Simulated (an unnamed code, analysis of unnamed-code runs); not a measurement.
# H_O in Al2O3 (R-3c): charge-transition levels and formation energies

Aim: at which Fermi levels does H_O in Al2O3 (R-3c) change its charge? The model is a cell of 80 host atoms with 1 O taken out and 1 H put in.

Main program and level: unnamed code; place-levels on r2SCAN runs: charge-transition levels and formation energies with image-charge correction and potential alignment at the atomic sites.

The experiments to compare with:

For Al2O3, alpha (corundum) (high-purity reference sample), “Multi-petahertz electron interference in Cr:Al2O3 solid-state material” (2018, pmc:5906618) quotes earlier work: band gap (optical band gap of host from absorption) 8.7 eV [literature value quoted for a high-purity sample; optical absorption edge, temperature …].

### 1. The structure

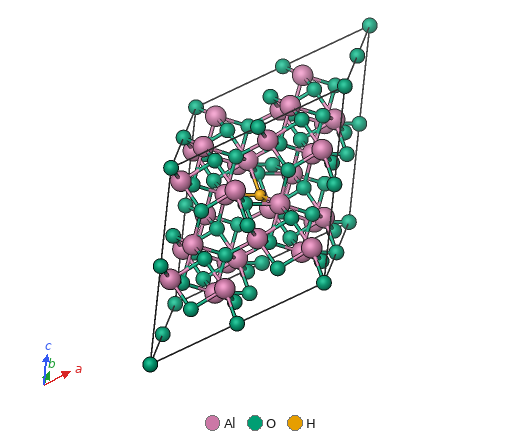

The cell as given, slightly off an axis (aluminium pink, oxygen teal, hydrogen orange). Bonds to atoms that aren't drawn are left out. Some periodic images of atoms are drawn too.

The cell holds 80 atoms: 32 Al, 47 O and 1 H. Cell: a = 10.260 Å, b = 10.260 Å, c = 10.260 Å, α = 55.3°, β = 55.3°, γ = 55.3°. It derives from Al2O3 (space group R-3c). Nearest the centre at fractional (0.528, 0.375, 0.722): H60 at 0.00 Å, Al52 at 1.86 Å, Al74 at 1.86 Å, Al13 at 1.97 Å, Al11 at 1.97 Å, O6 at 2.52 Å, O39 at 2.52 Å, O18 at 2.62 Å.

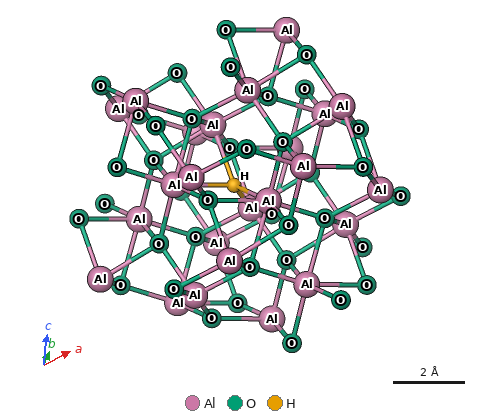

The atoms within 5 Å of the centre.

Structure file:

```xyz
80
Lattice="4.7585 2.7473 8.6643 -4.7585 2.7473 8.6643 0.0000 -5.4947 8.6643" Properties=species:S:1:pos:R:3 pbc="T T T"
Al    0.0000    0.0000   11.0718
Al    0.0000    0.0000    4.5735
Al    0.0000    0.0000    8.4230
Al    0.0000    0.0000    1.9247
O    -0.9215    1.3737    7.5813
O     0.7289    1.4849    5.4152
O    -0.7289   -1.4849    7.5813
O     1.6504    0.1112    7.5813
O     0.9215   -1.3737    5.4152
O    -1.6504   -0.1112    5.4152
Al    0.0000   -2.7473   15.4039
Al    0.0000   -2.7473    8.9057
Al    0.0000   -2.7473   12.7552
Al    0.0000   -2.7473    6.2569
O    -0.9215   -1.3737   11.9135
O     0.7289   -1.2625    9.7474
O    -0.7289   -4.2322   11.9135
O     1.6504   -2.6361   11.9135
O     0.9215   -4.1210    9.7474
O    -1.6504   -2.8586    9.7474
Al   -2.3793    1.3737   15.4039
Al   -2.3793    1.3737    8.9057
Al   -2.3793    1.3737   12.7552
Al   -2.3793    1.3737    6.2569
O    -3.3008    2.7473   11.9135
O    -1.6504    2.8586    9.7474
O    -3.1082   -0.1112   11.9135
O    -0.7289    1.4849   11.9135
O    -1.4578    0.0000    9.7474
O    -4.0297    1.2625    9.7474
Al   -2.3793   -1.3737   19.7361
Al   -2.3793   -1.3737   13.2379
Al   -2.3793   -1.3737   17.0873
Al   -2.3793   -1.3737   10.5891
O    -3.3008    0.0000   16.2456
O    -1.6504    0.1112   14.0795
O    -3.1082   -2.8586   16.2456
O    -0.7289   -1.2625   16.2456
O    -1.4578   -2.7473   14.0795
O    -4.0297   -1.4849   14.0795
Al    2.3793    1.3737   15.4039
Al    2.3793    1.3737    8.9057
Al    2.3793    1.3737   12.7552
Al    2.3793    1.3737    6.2569
O     1.4578    2.7473   11.9135
O     3.1082    2.8586    9.7474
O     1.6504   -0.1112   11.9135
O     4.0297    1.4849   11.9135
O     3.3008    0.0000    9.7474
O     0.7289    1.2625    9.7474
Al    2.3793   -1.3737   19.7361
Al    2.3793   -1.3737   13.2379
Al    2.3793   -1.3737   17.0873
Al    2.3793   -1.3737   10.5891
O     1.4578    0.0000   16.2456
O     3.1082    0.1112   14.0795
O     1.6504   -2.8586   16.2456
O     4.0297   -1.2625   16.2456
O     3.3008   -2.7473   14.0795
H     0.7289   -1.4849   14.0795
Al    0.0000    2.7473   19.7361
Al    0.0000    2.7473   13.2379
Al    0.0000    2.7473   17.0873
Al    0.0000    2.7473   10.5891
O    -0.9215    4.1210   16.2456
O     0.7289    4.2322   14.0795
O    -0.7289    1.2625   16.2456
O     1.6504    2.8586   16.2456
O     0.9215    1.3737   14.0795
O    -1.6504    2.6361   14.0795
Al    0.0000    0.0000   24.0683
Al    0.0000    0.0000   17.5700
Al    0.0000    0.0000   21.4195
Al    0.0000    0.0000   14.9212
O    -0.9215    1.3737   20.5778
O     0.7289    1.4849   18.4117
O    -0.7289   -1.4849   20.5778
O     1.6504    0.1112   20.5778
O     0.9215   -1.3737   18.4117
O    -1.6504   -0.1112   18.4117
```

Known beforehand: the electronic dielectric constant, (3.26, 3.26, 3.22), and the static one, (9.13, 9.13, 11.02), computed on the host (DFPT, PBEsol, on the LDA cell), and a cell off the functional's own equilibrium shifts the ionic part.

The cell's shortest repeat is 9.5 Å.

### 2. Charge states

Levels follow from differences of total energies between charge states, each relaxed by itself.

Each atom starts 0.05 Å or so off its site in a random direction: a symmetric start keeps its symmetry, and would miss off-centre moves and Jahn–Teller distortions. Forces are taken at the zone centre alone. The cell holds 1 electron fewer than the neutral one, with a uniform background that keeps it neutral on the whole.

The sampling was tested on the host first: at the k-points planned (1x1x1 Gamma-centred) its energy lies 0.005 eV an atom from the dense-mesh value, under the bound of 0.02 eV set for this test; that bounds the host's error, not the defect's.

One of the inputs; charge, spin and start change from state to state.

Contents of qp1.relax_smeared/input.yaml:

```yaml
crystal:
  lattice:
    - [2.3792723, 1.37367352, 4.33216859]
    - [-2.3792723, 1.37367352, 4.33216859]
    - [0.0, -2.74734699, 4.3321686]
  atoms:
    - { symbol: Al, position: [0.85190335, 0.85190335, 0.85190335] }
    - { symbol: Al, position: [0.35190335, 0.35190335, 0.35190335] }
    - { symbol: Al, position: [0.64809665, 0.64809665, 0.64809665] }
    - { symbol: Al, position: [0.14809665, 0.14809665, 0.14809665] }
    - { symbol: O, position: [0.5563484, 0.9436516, 0.25] }
    - { symbol: O, position: [0.75, 0.4436516, 0.0563484] }
    - { symbol: O, position: [0.25, 0.5563484, 0.9436516] }
    - { symbol: O, position: [0.9436516, 0.25, 0.5563484] }
    - { symbol: O, position: [0.4436516, 0.0563484, 0.75] }
    - { symbol: O, position: [0.0563484, 0.75, 0.4436516] }
  supercell: [2, 2, 2]
  defects: [{ substitution: { at: 59, symbol: H } }]
total_charge: 1
basis:
  ecutwfc: 500
  xc_grid: 2
hamiltonian:
  xc: r2scan
kpoints:
  mp_grid: { grid: [1, 1, 1] }
scf:
  occupations: { method: fermi_dirac, width: 0.01 }
  max_iter: 100
output:
  forces: true
  charged_corrections: { epsilon: [3.26, 3.26, 3.22], static_epsilon: [9.13, 9.13, 11.02] }
relax:
  f_tol: 0.01
  max_steps: 80
  random_displacement: { amplitude: 0.05, seed: 8852 }
checkpoint:
  write: "../qp1.relax_smeared.run"
  compress: false
  write_wavefunctions: true
  write_every: 100000
```

Run with:

```bash
dft run input.yaml --threads 4 --pin off --max-ram 14131MiB --backend cpu --events-out ev --progress --plain --runs-dir out
```

The run of this state that the levels use, under r2SCAN:

Contents of qp1.point/input.yaml:

```yaml
crystal:
  checkpoint: "../qp1.relax_smeared.run"
  host: checkpoint
total_charge: 1
basis:
  ecutwfc: 500
  xc_grid: 2
hamiltonian:
  xc: r2scan
kpoints:
  mp_grid: { grid: [1, 1, 1] }
scf:
  occupations: { method: fermi_dirac, width: 0.01 }
  max_iter: 100
output:
  forces: true
  eigenvalues: true
  charged_corrections:
    epsilon: [3.26, 3.26, 3.22]
    static_epsilon: [9.13, 9.13, 11.02]
    defect_position: [0.528174, 0.375, 0.721826]
  eigenstates: { localisation: true }
  populations: true
  band_densities: [{ bands: [v1, v1] }, { bands: [c1, c1] }]
  write_density: true
  write_potential: true
  volumetric_format: npy
checkpoint:
  read: "../qp1.relax_smeared.run"
  write: "../qp1.point.run"
  compress: false
  write_wavefunctions: false
  write_every: 100000
```

Relaxations under r2SCAN at the zone centre alone; times on 4 threads of Arm Neoverse V1, shared host:

| charge | moment (μB) | occupations | outcome | steps | largest displacement against the far atoms (Å) | time |
| --- | --- | --- | --- | --- | --- | --- |
| +1 | 0 | fermi-dirac | converged | 6 | 0.11 | 58 s |
| 0 | 1 | fermi-dirac | converged | 12 | 0.42 | 4.1 min |

Single points under r2SCAN at the zone centre alone; times on 4 threads of Arm Neoverse V1, shared host:

| charge | moment (μB) | occupations | outcome | time |
| --- | --- | --- | --- | --- |
| +1 | 0 | fermi-dirac | converged | 13 s |
| 0 | 1 | fermi-dirac | converged | 28 s |

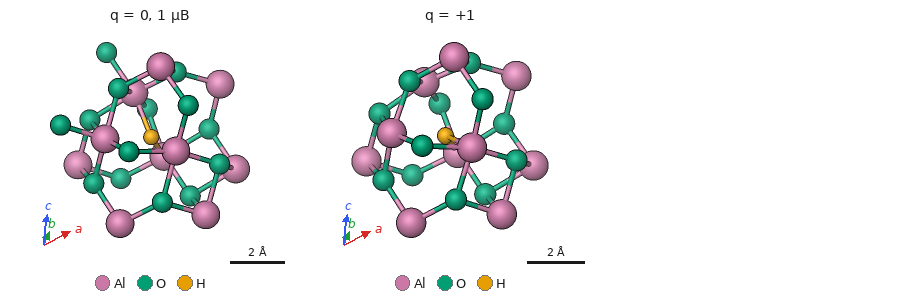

The structures near the centre after relaxation with r2SCAN, by charge.

Distances (Å) from H60 to the nearest atoms after relaxation with r2SCAN:

| charge | moment (μB) | 1. | 2. | 3. | 4. | 5. | 6. |
| --- | --- | --- | --- | --- | --- | --- | --- |
| 0 | 1 | Al 1.64 | Al 1.81 | Al 2.26 | Al 2.27 | O 2.33 | O 2.40 |
| +1 | 0 | Al 1.91 | Al 1.91 | Al 2.16 | Al 2.16 | O 2.56 | O 2.56 |

### 3. Levels against the band edges, r2SCAN

A charged cell interacts with its images and the background, and its potential has another zero than the host's. place-levels removes the first by a point-charge model, screened by the static dielectric constant since the ions have relaxed around the charge, and the second by comparing potentials at atoms far from the defect.

The host is a run of the defect-free crystal in the same cutoffs, grids and k-points, so that basis and sampling errors cancel in part in the differences. Its band edges come from a run of the primitive cell that searches the zone for them. Chemical potentials are energies per atom of O (O2 molecule) and H (H2 molecule), run with the same functional and cutoff.

Contents of levels.point.yaml:

```yaml
host:
  run: host.point.run
  levels_from: { run: edges.point.run }
states: [qp1.point.run, q0_M1.point.run]
geometry_from:
  qp1.point.run: qp1.relax_smeared.run
  q0_M1.point.run: q0_M1.relax_smeared.run
  host.point.run: host.relax.run
chemical_potentials:
  O:
    energy: -565.983079
    dataset: "<sha256 of the dataset>"
  H:
    energy: -15.945667
    dataset: "<sha256 of the dataset>"
epsilon: [3.26, 3.26, 3.22]
static_epsilon: [9.13, 9.13, 11.02]
vertical:
  - { from: qp1.point.run, to: qp1.point_neutral.run }
```

Run with:

```bash
dft place-levels levels.point.yaml -- --threads 4 --pin off --max-ram 14131MiB
```

Numbers of over 12 decimals in the logs are rounded to 6 here.

What it wrote:

```text
[... repeated set-up lines and file paths are left out, and long positions are rounded to six places ...]
(+1/0) 6.240 eV above the valence edge, 0.895 eV under the conduction edge
formation energy of charge +1: +2.353 eV with the Fermi level at the valence edge
formation energy of charge 0: +8.593 eV with the Fermi level at the valence edge
vertical +1 to 0: no energy, since no alignment is typed
  the change from vertical[0].from (qp1.point.run) to vertical[0].to (qp1.point_neutral.run): by its potential at epsilon [3.26, 3.26, 3.22] it stands at 0.180 0.875 0.070, with an rms radius of about 5.6 Å (3.2 3.3 3.2 Å across the planes of the cell's [...]
  edges by r2scan of host.levels_from (edges.point.run), its mesh sampled to repeats of 33.31 Å (the valence edge -0.006 eV and the conduction edge -0.004 eV from those of the host's own run), gap 7.135 eV; the host is sampled to repeats of 9.52 Å
  the defect's cells are sampled to repeats of 9.52 Å, like sampling
  charge +1: -44179.5917 eV with its correction of +0.130 eV, at epsilon [9.13, 9.13, 11.02], aligned at sites: -0.1133 eV, mean over 29 atomic sites at or beyond 4.76 Å from the host's site at [0.5283, 0.3750, 0.7217] by the defect at [0.5282, 0.3750, [...]
  charge 0: +0.000 eV for its dipole among its images, +0.000 omitted
  of states[0] (qp1.point.run): it parts from the run at its places by a charge that spreads by about 3.3 Å along one vector (1.4 Å or more is wide), by its potential at epsilon [3.26, 3.26, 3.22], taken for that of held ions (one typed too small widens it), [...]
  of states[1] (q0_M1.point.run): its only k-point is the zone centre, where a defect's energies can be off by tenths of an eV or more: see "From the zone centre to a mesh" in the quickstart; [...]
  of vertical[0].from (qp1.point.run): its only k-point is the zone centre, where a defect's energies can be off by tenths of an eV or more: see "From the zone centre to a mesh" in the quickstart; [...]
  of vertical[0].to (qp1.point_neutral.run): its only k-point is the zone centre, where a defect's energies can be off by tenths of an eV or more: see "From the zone centre to a mesh" in the quickstart; stability_check_not_made
```

Run time: 0.3 s. Hardware: 4 threads of Arm Neoverse V1, shared host.

Levels between the charges placed, in eV above the valence top:

|  | gap (eV) | (+1/0) |
| --- | --- | --- |
| r2SCAN | 7.14 | 6.24 |

Corrections by state:

| charge | moment (μB) | image terms and alignment (eV) | band filling (eV) | ε used | over the lowest of its charge, as the program ranks them, band filling apart (eV) |
| --- | --- | --- | --- | --- | --- |
| +1 | 0.0 | 0.130 | - | principal values (9.13, 9.13, 11.02) | 0.000 |
| 0 | 1.0 | 0.000 | - | - | 0.000 |

The charged structures listed were also run neutral, and place-levels reads from each pair, by the potential or the spins, how wide the charge is by which they differ; that can be the carrier of either run.

| charge | rms radius (Å) | spread where it is widest against the cell (Å) | wide from (Å) | reading |
| --- | --- | --- | --- | --- |
| +1 | 5.6 | 3.31 | 1.36 | wide |

The neutral runs of these pairs need not share the spin of the lowest neutral state, and very wide values only mean spread over the cell.

From the program's caveats on the states, each cut to its opening words:

- charge +1: it parts from the run at its places by a charge that spreads by about 3.3 Å along one vector (1.4 Å or more is wide), by its potential at epsilon [3.26, 3.26, [...]
- charge +1, 0 (1 μB): its only k-point is the zone centre, where a defect's energies can be off by tenths of an eV or more
- charge 0 (1 μB): its displacements don't fall off away from the defect: farther atoms stand 0.014 Å off the host's places
- charge 0 (1 μB): flagged: stability check not made

The host's formation energy from the elements is -3.306 eV per atom; it sets how far the chemical potentials can move.

Limit set by the element alone; other compounds of these elements are not counted. Chemical potentials from the elements' reference states: Al 0.00 eV, O -5.51 eV, H 0.00 eV. Formation energies (Al-rich), with the Fermi level at the valence top and at the conduction bottom (gap 7.14 eV):

| charge | at valence top (eV) | at conduction bottom (eV) | correction included (eV) |
| --- | --- | --- | --- |
| +1 | -3.16 | 3.98 | 0.13 |
| 0 | 3.08 | 3.08 | 0.00 |

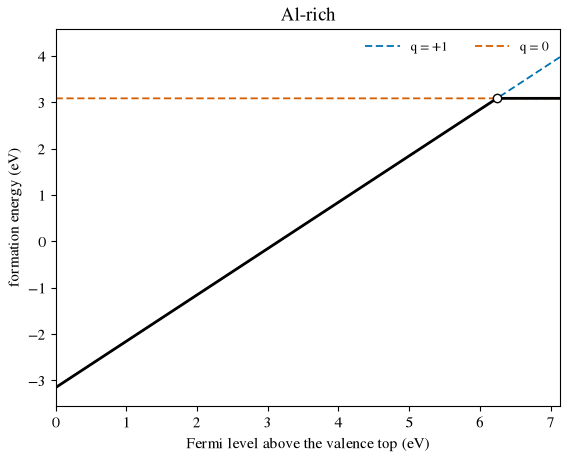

Formation energy against Fermi level; the thick line follows the lowest charge state and circles mark the transition levels.

Limit set by the element alone; other compounds of these elements are not counted. Chemical potentials from the elements' reference states: O 0.00 eV, Al -8.27 eV, H 0.00 eV. Formation energy by charge state (O-rich; gap 7.14 eV):

| charge | at valence top (eV) | at conduction bottom (eV) | correction included (eV) |
| --- | --- | --- | --- |
| +1 | 2.35 | 9.49 | 0.13 |
| 0 | 8.59 | 8.59 | 0.00 |

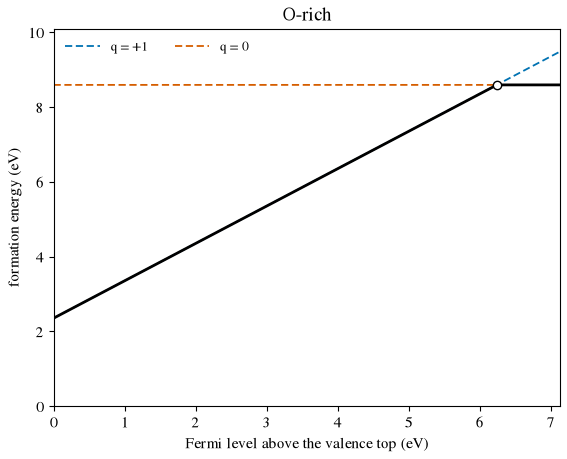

Formation energy against Fermi level; the thick line follows the lowest charge state and circles mark the transition levels.

Charge transition levels, in eV, zero at the valence-band top of the host:

|  | conduction bottom | valence top |
| --- | --- | --- |
| H_O | 7.14 | 0.00 |

|  | level | energy (eV) |
| --- | --- | --- |
| H_O | (+1/0) | 6.24 |

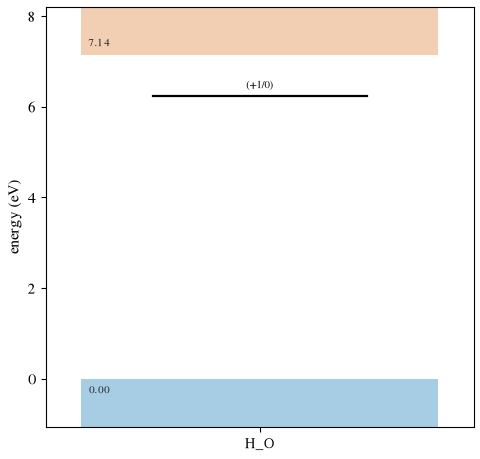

Charge transition levels. Shaded: valence and conduction bands.

### 4. What came out

| Item | Value |
| --- | --- |
| gap of the host | 7.14 eV (r2SCAN) |
| level (plus 1/0) | 6.24 eV above the valence top |
| lowest of the charges placed, just above the valence top (0.02 eV) | +1 |
| lowest of the charges placed, just below the conduction bottom (0.02 eV) | 0 |
| lowest formation energy at mid-gap of the charges run, Al-rich | 0.41 eV |
| lowest formation energy at mid-gap of the charges run, O-rich | 5.92 eV |

In words: Of the charges placed (0 and +1), the lowest changes at 6.24 eV (+1/0) above the valence top, in a gap of 7.14 eV. Charges above +1 and below 0 were not placed, so these runs say nothing of levels that involve them. States placed: +1 at 0 μB; 0 at 1 μB. Other spin states or structures, where not listed, weren't placed. H is taken at its element; compounds, which aren't counted here, bound the chemical potentials and would shift these formation energies. Limits: sampling at the zone centre alone can move energies of charged and open-shell states by tenths of an eV or more in cells of this size; r2SCAN makes the gap too small and tends to spread out bound carriers; where a gas molecule sets a chemical potential or the host's formation energy, its binding is uncorrected.

Comparison with the measured values:

| quantity | measured | r2SCAN |
| --- | --- | --- |
| band gap (least gap of the host; the measured gap is an optical one, which needn't be the least gap) (eV) | 8.7 | 7.14 (-1.56 eV) |

Measured values from pmc:5906618 (2018).

How well it matches: The band gap is off by -1.56 eV: a clear miss. Local and semilocal functionals usually give gaps below the measured ones. An optical gap can lie under the band gap by the exciton's binding. Zero-point and thermal motion shift the measured gap.

[Logs are printed without paths, hosts, clocks, repeated set-up lines and the standing remarks that a program may print on its own settings, such as how far it seeks lower states.]

[Hosts, paths, dates, database ids (printed as entryN), source tags and the programs' standing remarks are cut or masked in the printed files.]

[Where a table of states has a column of steps, it counts the stored structures, which are thinned; the runs took as many ionic steps or more.]

[A defect's name tells the site on which it was built; relaxed atoms can leave that site.]

[For some hosts the program warned that the k-mesh of the response run may be too coarse for force constants and the static dielectric constant; such warnings are not shown here.]
